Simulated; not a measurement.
# Bands by layer and vacuum level of the (110) face of SrAlSi (18-atom slab), part 2 of 3

Aim: the bands that angle-resolved photoemission would see on the (110) face of SrAlSi (18-atom slab), and the vacuum level.

DFT, PBEsol, plane-wave PAW, default files, scalar-relativistic.

So far. Step 2 (The crystal that the slab is cut from): The run ends at a pressure of -1.34 GPa.

## 4. Layer-resolved bands, DOS and potential

The main run: bands along the zone's path, each state's share in the top and middle regions, the DOS and the planar potential.

input.yaml

```yaml
crystal:
  lattice:
    - [4.77949609, 0.0, 0.0]
    - [0.0, 7.3608352582, 0.0]
    - [0.0, 0.0, 26.6244505445]
  atoms:
    - { symbol: Sr, position: [0.0, -0.0275260015, 0.7067629668] }
    - { symbol: Al, position: [0.5, 0.3332725946, 0.7043821411] }
    - { symbol: Si, position: [0.5, 0.6696493009, 0.699216668] }
    - { symbol: Sr, position: [0.0, 0.4950431293, 0.6237397668] }
    - { symbol: Al, position: [0.5, 0.8309494745, 0.6203330269] }
    - { symbol: Si, position: [0.5, 0.1682388092, 0.620684954] }
    - { symbol: Sr, position: [0.0, 0.0, 0.539904863] }
    - { symbol: Al, position: [0.5, 0.333333333, 0.539904863] }
    - { symbol: Si, position: [0.5, 0.666666667, 0.539904863] }
    - { symbol: Sr, position: [0.0, 0.5, 0.460095137] }
    - { symbol: Al, position: [0.5, 0.833333333, 0.460095137] }
    - { symbol: Si, position: [0.5, 0.166666667, 0.460095137] }
    - { symbol: Si, position: [0.5, 0.6682388092, 0.379315046] }
    - { symbol: Sr, position: [0.0, -0.0049568707, 0.3762602332] }
    - { symbol: Al, position: [0.5, 0.3309494745, 0.3796669731] }
    - { symbol: Sr, position: [0.0, 0.4724739985, 0.2932370332] }
    - { symbol: Al, position: [0.5, 0.8332725946, 0.2956178589] }
    - { symbol: Si, position: [0.5, 0.1696493009, 0.300783332] }
kpoints:
  mp_grid: { grid: [8, 6, 1] }
scf:
  occupations: { method: fermi_dirac, width: 0.05 }
  n_extra_bands: 26
hamiltonian:
  xc: pbesol
  pseudopotentials: { kind: paw }
output:
  forces: true
  write_potential: true
  volumetric_format: []
  efg: { contact_densities: true }
  dos:
    projected:
      site_lists:
        layer_1: [1, 0, 2]
        layer_2: [4, 3, 5]
        layer_3: [8, 7, 6]
        middle: [9, 10, 11]
        other_layers: [12, 13, 14, 15, 16, 17]
    de: 0.05
    e_range: [-30, 12]
    method: { smearing: { sigma: 0.15, scheme: gaussian } }
  eigenstates:
    kpoints:
      - [0.5, 0.0, 0.0]
      - [0.45, 0.0, 0.0]
      - [0.4, 0.0, 0.0]
      - [0.35, 0.0, 0.0]
      - [0.3, 0.0, 0.0]
      - [0.25, 0.0, 0.0]
      # [... 28 more points ...]
      - [0.5, 0.125, 0.0]
      - [0.5, 0.0625, 0.0]
    e_range: [-8.0, 4.0]
    unfold:
      supercell_matrix: [[1, 0, 0], [0, 1, 0], [0, 0, 1]]
      layers:
        axis: 3
        edges: [0.149412, 0.41988, 0.41998, 0.580194, 0.580294, 0.856999]
```

Launch:

```
$ dft run input.yaml --threads 4 --pin off --max-ram 12288MiB --backend cpu --events-out ev --progress --plain --runs-dir out
```

Numbers of over 12 decimals in the logs are rounded to 6 here.

The program printed:

```text
[...]
Sr: output.efg is read without spin–orbit coupling, which moves field gradients at and beside such atoms by some per cent and up to a factor of two; PAW files take it under magnetization.noncollinear and magnetization.spin_orbit
[...]
Crystal: 18 atoms, lattice volume = 936.677 Å³
Basis set: ecut = 420 eV, 18239 PW (Γ), exchange–correlation on 64×100×360 points (8 copies of the dense FFT grid, shifted against one another)
Bands: 77, of which v1, the nominal top of the filled ones, is band 51 counted from 1 (50 counted from 0)
Symmetry: 4 space group operations
[...]
k-points: 20 of 48 (time reversal used)
[...]
SCF iter   1: F=—  HF=-27832.464847 eV  |F-HF|=—  |Δ(HF+E_count)|=         —  Δρ=2.52e-3  dr2=1.47e-1  ethr=1.77e-3  ⟨swp⟩=10.7  Hψ=10084  notcnv=0  defer=183
[...]
SCF iter   8: F=-27832.436057 eV  HF=-27832.436057 eV  |F-HF|=5.97e-10  |Δ(HF+E_count)|=   5.60e-8  Δρ=1.11e-6  dr2=2.66e-8  ethr=9.80e-11  ⟨swp⟩=30.2  Hψ=17762  notcnv=0
SCF 1 converged in 8 iterations: F = -27832.436057 eV  dr2 = 2.66e-8
[...]
SCF converged after 8 iterations
Free energy (F): -27832.436057 eV
[...]
Internal energy: -27832.368312 eV  (E = F + TS)
E sigma→0 (E₀):  -27832.402184 eV
Entropy (-TS):   -0.067744 eV (-3.764 meV/atom)
Fermi energy:    1.411769 eV
[...]
--- Forces (eV/Å), atoms counted from 1 ---
  atom   1  Sr    -0.00000000     0.00955133     0.01075371
  atom   2  Al    -0.00000000    -0.01201939    -0.00306482
  atom   3  Si    -0.00000000    -0.01543910    -0.00953139
  atom   4  Sr     0.00000000    -0.00824951    -0.00575821
  atom   5  Al     0.00000000    -0.00061033    -0.00713885
  atom   6  Si     0.00000000     0.00987034     0.00516833
  atom   7  Sr     0.00000000     0.02821944     0.09645710
  atom   8  Al     0.00000000    -0.13823038     0.14385692
  atom   9  Si     0.00000000     0.12691006    -0.08291469
  atom  10  Sr     0.00000000     0.02821944    -0.09645710
  atom  11  Al     0.00000000    -0.13823038    -0.14385692
  atom  12  Si     0.00000000     0.12691006     0.08291469
  atom  13  Si     0.00000000     0.00987034    -0.00516833
  atom  14  Sr     0.00000000    -0.00824951     0.00575821
  atom  15  Al     0.00000000    -0.00061033     0.00713885
  atom  16  Sr    -0.00000000     0.00955133    -0.01075371
  atom  17  Al    -0.00000000    -0.01201939     0.00306482
  atom  18  Si    -0.00000000    -0.01543910     0.00953139
  max |Σ_I F_I| component: 4.93e-6 eV/Å
--- PAW observables at the nuclei: V_zz in 10²¹ V/m², potentials from the cell's mean, atoms counted from 1 ---
  atom   1  Sr V_zz =    +5.977028   η = 0.0018   by run symmetry: allowed
            electrostatic potential = -5500.370295 V   contact ρ = 400385.865787 e/Å³
  atom   2  Al V_zz =    -3.126017   η = 0.9725   by run symmetry: allowed
            electrostatic potential = -1222.226749 V   contact ρ = 10048.327100 e/Å³
  atom   3  Si V_zz =    -2.369203   η = 0.1668   by run symmetry: allowed
            electrostatic potential = -1353.554406 V   contact ρ = 12765.754962 e/Å³
  atom   4  Sr V_zz =    +2.399600   η = 0.1089   by run symmetry: allowed
            electrostatic potential = -5501.178622 V   contact ρ = 400384.700852 e/Å³
  atom   5  Al V_zz =    +2.186704   η = 0.7510   by run symmetry: allowed
            electrostatic potential = -1222.559297 V   contact ρ = 10044.592352 e/Å³
  atom   6  Si V_zz =    -1.658624   η = 0.2182   by run symmetry: allowed
            electrostatic potential = -1353.107764 V   contact ρ = 12763.658571 e/Å³
  atom   7  Sr V_zz =    -0.695302   η = 0.6427   by run symmetry: allowed
            electrostatic potential = -5501.012108 V   contact ρ = 400384.169376 e/Å³
  atom   8  Al V_zz =    +1.555365   η = 0.3566   by run symmetry: allowed
            electrostatic potential = -1222.387219 V   contact ρ = 10044.213279 e/Å³
  atom   9  Si V_zz =    +1.094964   η = 0.8488   by run symmetry: allowed
            electrostatic potential = -1353.086035 V   contact ρ = 12762.749968 e/Å³
  atom  10  Sr V_zz =    -0.695302   η = 0.6427   by run symmetry: allowed
            electrostatic potential = -5501.012108 V   contact ρ = 400384.169376 e/Å³
  atom  11  Al V_zz =    +1.555365   η = 0.3566   by run symmetry: allowed
            electrostatic potential = -1222.387219 V   contact ρ = 10044.213279 e/Å³
  atom  12  Si V_zz =    +1.094964   η = 0.8488   by run symmetry: allowed
            electrostatic potential = -1353.086035 V   contact ρ = 12762.749968 e/Å³
  atom  13  Si V_zz =    -1.658624   η = 0.2182   by run symmetry: allowed
            electrostatic potential = -1353.107764 V   contact ρ = 12763.658571 e/Å³
  atom  14  Sr V_zz =    +2.399600   η = 0.1089   by run symmetry: allowed
            electrostatic potential = -5501.178622 V   contact ρ = 400384.700852 e/Å³
  atom  15  Al V_zz =    +2.186704   η = 0.7510   by run symmetry: allowed
            electrostatic potential = -1222.559297 V   contact ρ = 10044.592352 e/Å³
  atom  16  Sr V_zz =    +5.977028   η = 0.0018   by run symmetry: allowed
            electrostatic potential = -5500.370295 V   contact ρ = 400385.865787 e/Å³
  atom  17  Al V_zz =    -3.126017   η = 0.9725   by run symmetry: allowed
            electrostatic potential = -1222.226749 V   contact ρ = 10048.327100 e/Å³
  atom  18  Si V_zz =    -2.369203   η = 0.1668   by run symmetry: allowed
            electrostatic potential = -1353.554406 V   contact ρ = 12765.754962 e/Å³
--- Band table (eV; the first three rows and the last of 20) ---
  k-point 0: bands = [... 47 lower, 0.8394, 0.9478, 1.3667, 1.4972, 1.9937, 2.0198, 2.1419, 2.4394, ... 22 higher]
  k-point 1: bands = [... 47 lower, 0.9076, 0.9971, 1.3349, 1.5503, 1.9382, 2.1794, 2.3224, 2.4303, ... 22 higher]
  k-point 2: bands = [... 47 lower, 0.8364, 0.8926, 1.1964, 1.6157, 1.8121, 1.9518, 2.3247, 2.6384, ... 22 higher]
  k-point 19: bands = [... 47 lower, 0.6031, 0.7798, 0.7798, 1.1384, 1.1384, 1.5507, 1.5507, 1.9634, ... 22 higher]
```

Wall time 2.7 min (4 threads of Arm Neoverse V2, shared host); peak memory 3.3 GiB; 11 min of CPU time.

This step gave:

```yaml
free_energy: -27832.4361 eV
energy_at_zero_smearing: -27832.4022 eV
smearing_term_ts: 0.06774 eV
fermi_energy: 1.412 eV
zero_of_energy: Fermi level
share_of_occupied_states_in_no_projected_shell: 0.0196 of the occupied states in the window
dos_at_the_fermi_level: 8.317 states/eV/cell
work_function_upper_face: 3.798 eV
work_function_lower_face: 3.798 eV
```

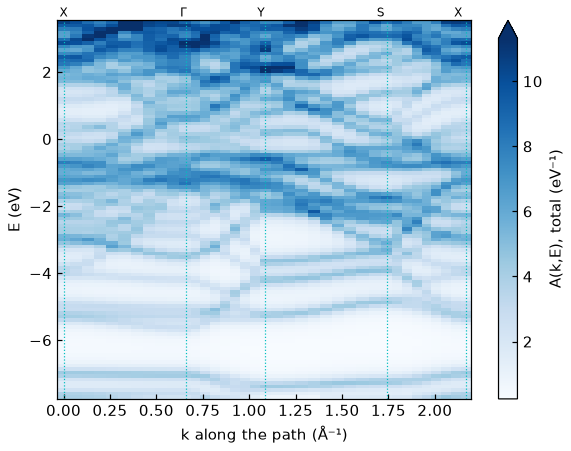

A(k,E), total over k along the path and E. Zero: Fermi level.

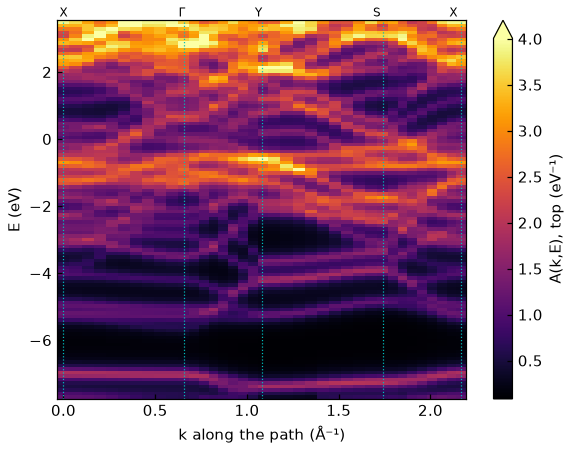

A(k,E), top over k along the path and E. Zero: Fermi level.

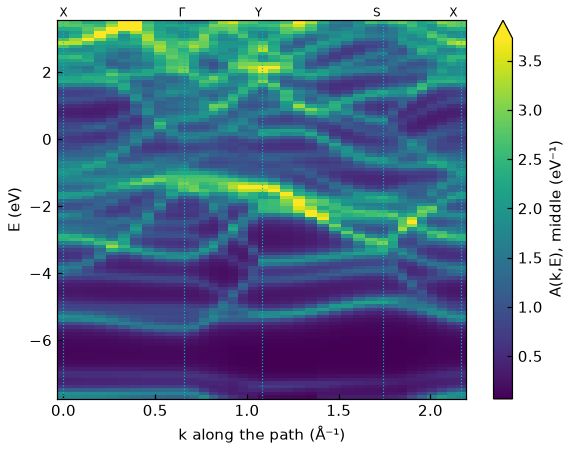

A(k,E), middle over k along the path and E. Zero: Fermi level.

Peaks of A(k,E) at the labelled points: for each region the eleven nearest the zero at most, each over 6 % of that point's highest, and the highest may be left out; weight and spread sum the levels within three half widths or 0.3 eV, so near peaks share levels. Peaks of the spectral function, the first 40 of 132 rows:

```
point  weight on  E (eV)  A (1/eV)  weight near the peak  rms spread of levels (eV)
    X      total   -2.64     4.154                     5                      0.296
    X      total   -2.28     5.465                     3                      0.167
    X      total    -1.7     5.509                     4                      0.213
    X      total   -1.24     6.973                     5                      0.238
    X      total    -0.7      7.99                     6                      0.231
    X      total   -0.18     3.962                     3                      0.264
    X      total    0.22     3.668                     3                      0.254
    X      total    0.44     3.465                     2                      0.124
    X      total    1.16     3.067                     1                          0
    X      total    1.78     5.502                     4                      0.203
    X      total    2.44     9.435                     8                      0.273
    X        top   -2.64     1.343                 1.493                      0.288
    X        top   -2.28     1.816                 1.012                      0.168
    X        top   -1.72     1.681                 0.981                      0.201
    X        top   -1.26     2.658                 1.539                      0.175
    X        top    -0.7     3.114                 2.173                      0.226
    X        top   -0.18     1.566                 1.142                      0.256
    X        top    0.22     1.347                 1.176                       0.26
    X        top    0.44     1.331                 0.756                      0.124
    X        top    1.16      1.05                 0.347                          0
    X        top    2.44     3.471                 2.772                      0.253
    X        top     2.9      3.43                 2.031                      0.234
    X     middle   -2.94     2.628                 1.509                      0.149
    X     middle   -2.28     1.829                 0.973                      0.165
    X     middle   -1.68     2.194                 1.183                      0.177
    X     middle   -0.96     2.047                 1.703                      0.224
    X     middle    -0.7     1.759                 1.651                      0.237
    X     middle    0.22     0.971                 0.646                      0.229
    X     middle    1.16     0.963                 0.305                          0
    X     middle    1.74     2.348                 1.367                      0.137
    X     middle    2.02     1.864                 2.175                      0.288
    X     middle    2.44     2.473                 2.434                      0.302
    X     middle    2.86     3.406                 2.403                      0.249
    Γ      total   -2.86     3.033                     2                      0.182
    Γ      total    -2.5     3.197                     3                        0.3
    Γ      total   -2.14     3.188                     2                      0.186
    Γ      total    -1.3     8.457                     7                      0.212
    Γ      total   -0.94     7.543                     8                      0.267
    Γ      total    0.02     4.847                     2                      0.065
    Γ      total    0.62     6.648                     4                      0.177
```

The DOS has structure finer than the step of the table below, so its rows give means over 2 eV, whole bins alone (the curve runs from -19.9 to 3.27 eV). Peaks (eV: height): total -17.8: 37.7, -17.3: 62.2, -7.1: 9.03, -0.8: 14.8; Si 3p -5.1: 3.77, -4.2: 2.15, -1.7: 7.58, -0.8: 8.69; Al 3p -7.1: 2.07, -1.7: 4.26, -0.4: 5.02, 2.0: 3.76; Si 3s -7.8: 4.59, -7.1: 5.32, 2.0: 1.11; Al 3s -8.3: 1.17, -5.1: 3.42, -4.2: 1.70, 2.0: 1.39.

* holds the states left over by the projection beside any projected weight of its own. Table of DOS by E, zero at the Fermi level; means over each step; 7 of 9 lines; values in states/eV/cell:

```
E (eV)  total    Si 3p    Al 3p   Si 3s   Al 3s  Sr 4d*   Sr 5s
   -18   17.7   0.0985    0.152  0.0143  0.0243       0  0.0179
   -16  0.340  0.00185  0.00269  2.2e-4  3.7e-4       0  3.0e-4
   -14      0        0        0       0       0       0       0
   -12      0        0        0       0       0       0       0
   -10  0.283  0.00547   0.0146   0.125  0.0733  5.7e-4  0.0609
    -8   5.39    0.212     1.03    2.86   0.908  0.0210   0.280
    -6   2.05    0.747    0.231   0.304   0.687  0.0167  0.0497
    -4   4.29     1.79    0.850   0.365   0.991  0.0521   0.213
    -2   9.62     5.26     2.91   0.216   0.335   0.315   0.476
     0   9.04     3.15     3.32   0.242   0.480    1.42   0.390
     2   11.6     1.54     2.57   0.663   0.818    4.63    1.39
```

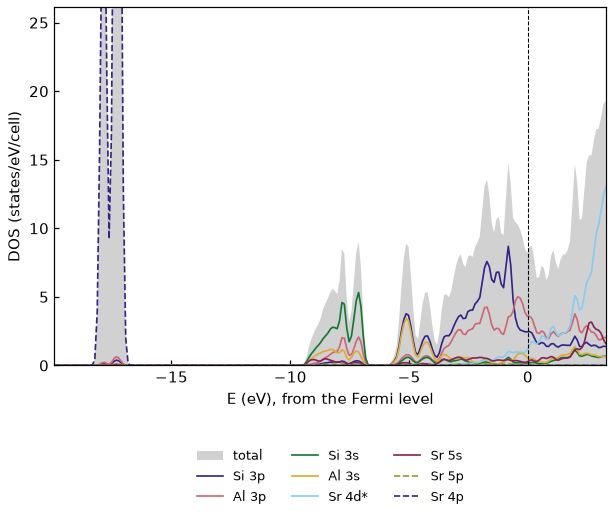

DOS against E. The peaks of deep states run off the scale.

Simulated valence spectra by photon energy, shown to 13 eV, since a deeper line would dwarf them at some energies; the 100 % can be that line's tail at the edge; this run's widths, added to any smearing of the DOS itself: Gaussian 0.2 eV, Lorentzian 0.2 eV plus 0.05 an eV of depth. Table of intensity by binding energy, zero at the Fermi level; values in % of the maximum within 13 eV:

```
binding energy (eV)  21.2 eV  100 eV  1486.7 eV  5950 eV  8047.8 eV
                  0     50.6    34.5       25.7     16.3       15.8
                  2     50.5    72.2       42.6     28.2       28.3
                  4     20.2    31.2       38.4     33.8       33.5
                  6     6.53    10.6       19.5     18.2       17.9
                  8     25.2    43.2       96.4     96.9       97.0
                 10     2.18    3.80       16.4     15.8       15.2
                 12        -    1.51       18.3     16.8       15.5
```

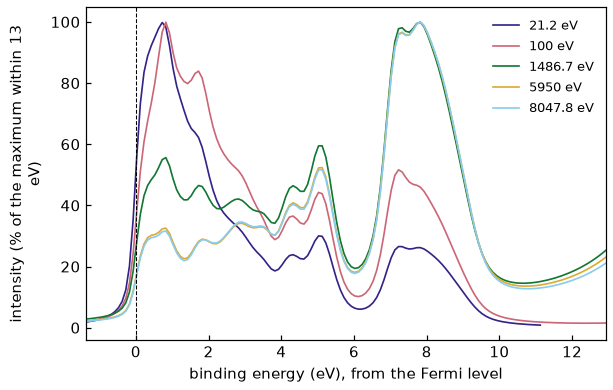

Intensity, plotted against binding energy.

Maxima picked by a test of local sharpness, so broad peaks and shoulders can be missing; peaks within 0.45 eV of a curve's cut are left out. Valence peaks, by row:

```csv
photon energy (eV),binding energy (eV),height (% of the maximum within 13 eV),main shell,its share (%)
21.2,7.8,26.24,Si 3s,62.01
21.2,7.25,26.65,Si 3s,65.26
21.2,5.05,30.23,Al 3s,45.56
21.2,4.3,23.93,Al 3s,39.11
21.2,0.75,100,Sr 4d*,63.91
100,17.5,52.89,Sr 4p,95.7
100,7.25,51.71,Si 3s,71.95
100,5.05,44.5,Si 3p,44
100,4.3,36.63,Si 3p,43.07
100,1.7,84.05,Si 3p,70.01
100,0.8,100,Si 3p,70.34
1487,17.4,1385,Sr 4p,99.87
1487,7.8,100,Si 3s,75.67
1487,7.3,98.32,Si 3s,78.42
1487,5.1,59.94,Al 3s,57.98
1487,4.3,46.44,Al 3s,49.26
1487,2.8,42.13,Si 3s,25.24
1487,1.75,46.64,Si 3p,41.33
1487,0.8,55.89,Si 3p,35.83
5950,17.4,1260,Sr 4p,99.87
5950,7.8,100,Si 3s,76.9
5950,7.3,96.78,Si 3s,79.81
5950,5.1,52.75,Al 3s,62.62
5950,4.3,40.83,Al 3s,52.74
5950,3.45,33.03,Al 3s,36.02
5950,2.9,34.21,Si 3s,31.74
5950,1.85,29.01,Sr 5s,30.4
5950,0.8,32.74,Si 3s,32.85
8048,17.4,1148,Sr 4p,99.86
8048,7.8,100,Si 3s,76.92
8048,7.3,96.52,Si 3s,79.92
8048,5.1,52.05,Al 3s,62.74
8048,4.3,40.36,Al 3s,52.7
8048,2.9,34.65,Si 3s,31.32
8048,1.85,28.86,Sr 5s,36.35
8048,0.8,31.79,Si 3s,33.79
```

The planar mean, electrostatic potential oscillates, so the rows of the table below give means over windows of 2.14 Å about each position, cut where the curve ends. Its maxima inside the range that stand out by 2 % of the span (Å: eV): 9.0: -0.430, 11.1: -0.623, 13.3: -0.898, 15.5: -0.623, 17.6: -0.430. Its minima: 7.8: -9.77, 10.1: -9.99, 12.3: -10.2, 14.3: -10.2, 16.6: -9.99, 18.8: -9.77.

From the Fermi level. Planar mean, electrostatic potential against z; means over each step:

| z (Å) | planar mean, electrostatic potential (eV) |
| --- | --- |
| 1.07 | 3.80 |
| 3.21 | 3.80 |
| 5.35 | 3.58 |
| 7.49 | -4.08 |
| 9.63 | -4.96 |
| 11.77 | -5.10 |
| 13.91 | -5.28 |
| 16.05 | -4.99 |
| 18.19 | -4.86 |
| 20.33 | 1.98 |
| 22.47 | 3.78 |
| 24.61 | 3.80 |

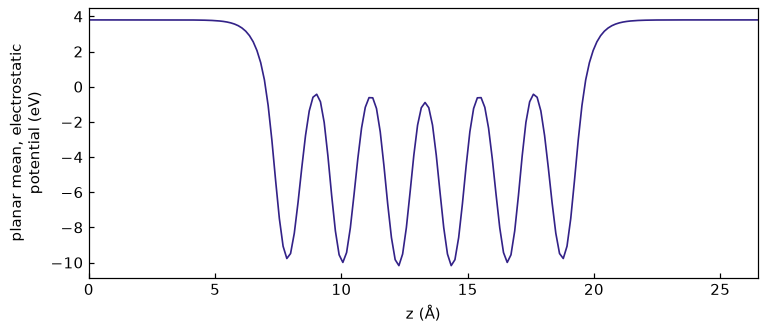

Planar mean, electrostatic potential, plotted against z.

The intensity has structure finer than the step of the table below, so its rows give means over 2 eV, whole bins alone (the curve runs from -19.9 to 1.38 eV). Peaks (eV: height): Al K-beta -7.6: 28.7, -0.5: 99.7; Al K-beta, E along x -0.5: 163; Al K-beta, E along y -7.5: 44.8, -1.9: 81.9; Al K-beta, E along z -7.7: 40.2, -1.9: 69.2, -0.3: 83.0; Al L2,3 -8.2: 41.6, -5.1: 99.3, -0.3: 37.1.

Shapes are the site's partial DOS without matrix elements, which overweights lines from ligand s bands. The intensity by emission energy less the core level's binding energy, zero at the Fermi level; means over each step; 7 of 10 lines; values in % of the unpolarised maximum:

| emission energy less the core level's binding energy (eV) | Al K-beta | Al K-beta, E along x | Al K-beta, E along y | Al K-beta, E along z | Al L2,3 | Si K-beta | Si K-beta, E along x |
| --- | --- | --- | --- | --- | --- | --- | --- |
| -18 | 2.62 | 3.24 | 2.39 | 2.23 | 0.809 | 1.11 | 1.48 |
| -16 | 1.39 | 1.60 | 1.33 | 1.25 | 0.407 | 0.655 | 0.792 |
| -14 | 0.595 | 0.444 | 0.692 | 0.648 | 0.289 | 0.369 | 0.330 |
| -12 | 0.876 | 0.412 | 1.14 | 1.07 | 0.606 | 0.506 | 0.371 |
| -10 | 3.23 | 0.584 | 4.60 | 4.50 | 6.00 | 1.15 | 0.545 |
| -8 | 22.1 | 1.07 | 34.1 | 31.2 | 35.0 | 4.18 | 0.966 |
| -6 | 12.0 | 2.49 | 17.5 | 15.9 | 31.4 | 13.7 | 2.24 |
| -4 | 27.5 | 20.9 | 31.9 | 29.8 | 46.2 | 34.2 | 16.3 |
| -2 | 77.1 | 102 | 70.8 | 58.8 | 16.4 | 82.4 | 115 |
| 0 | 54.4 | 85.6 | 32.6 | 43.4 | 14.1 | 40.3 | 54.3 |

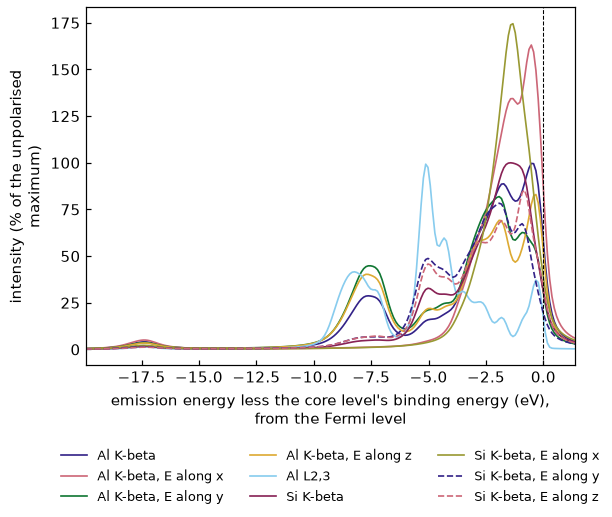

Intensity against emission energy less the core level's binding energy.

Window up to 3.3 eV. Shell moments, by row:

```csv
element,shell,occupied states an atom,centre of occupied part (eV),rms width of occupied part (eV),centre up to the window's top (eV),rms width up to the window's top (eV)
Al,3s,1.107,-5.152,2.671,-3.4,3.848
Al,3p,2.399,-3.051,3.242,-1.334,3.468
Sr,5s,0.4205,-4.183,3.328,-0.2645,3.843
Sr,4p,5.895,-17.48,0.3027,-17.48,0.3027
Sr,5p,0.08688,-4.035,2.902,-3.489,3.234
Si,3s,1.343,-6.888,2.204,-5.313,3.961
Si,3p,3.455,-2.477,2.211,-1.651,2.598
Sr,4d*,0.294,-1.383,1.522,1.902,1.488
```

The spectra weight each projected shell by its atomic cross section (Dirac–Hartree–Slater) and angular factor, for linear light with the analyser at 10° from the polarisation. Broadening, on top of any smearing of the DOS itself: a Gaussian of 0.2 eV and a Lorentzian of 0.2 eV plus 0.05 times the binding energy (full widths), Fermi edge at 20 K. Each atom is damped by exp[−depth/(λ cos θ)], θ = 30° from the normal, λ from the universal curve. Curves are cut 10 eV under the photon energy, above any shell that the free atom's threshold puts out of reach, or at the lower edge of the window: 11.2 eV at 21.2 eV, 19.9 eV at 100 eV, 19.9 eV at 1486.7 eV, 19.9 eV at 5950 eV and 19.9 eV at 8047.8 eV. A star in tables and legends marks shells that hold the states left over by the projection (2.0 % of the filled ones), a stand-in for orbitals that the files don't project on. Dipole terms alone, which is rough above 3 keV; no background, satellites or final-state effects.

How the area divides among the shells (%):

| shell | 21.2 eV | 100 eV | 1486.7 eV | 5950 eV | 8047.8 eV |
| --- | --- | --- | --- | --- | --- |
| Al 3s | 14.5 | 10.5 | 3.7 | 3.9 | 4.1 |
| Al 3p | 3.6 | 14.1 | 0.6 | 0.1 | 0.1 |
| Sr 5s | 1.1 | 0.8 | 0.6 | 1.5 | 1.9 |
| Sr 4p | 0.0 | 19.8 | 85.8 | 86.3 | 85.1 |
| Si 3s | 14.8 | 18.1 | 6.8 | 7.7 | 8.3 |
| Si 3p | 25.4 | 36.3 | 1.9 | 0.4 | 0.3 |
| Sr 4d* | 40.0 | 0.4 | 0.5 | 0.1 | 0.1 |

(Continued in part 3 of 3.)

[Logs are printed without paths, hosts, clocks, repeated set-up lines and the standing remarks that a program may print on its own settings, such as how far it seeks lower states.]

[Hosts, paths, dates, database ids (printed as entryN), source tags and the programs' standing remarks are cut or masked in the printed files.]

[Maps of the electrostatic potential energy from the program leave out the sawtooth potential of an applied field or a dipole correction, so their vacuum need not be flat; work functions include it.]
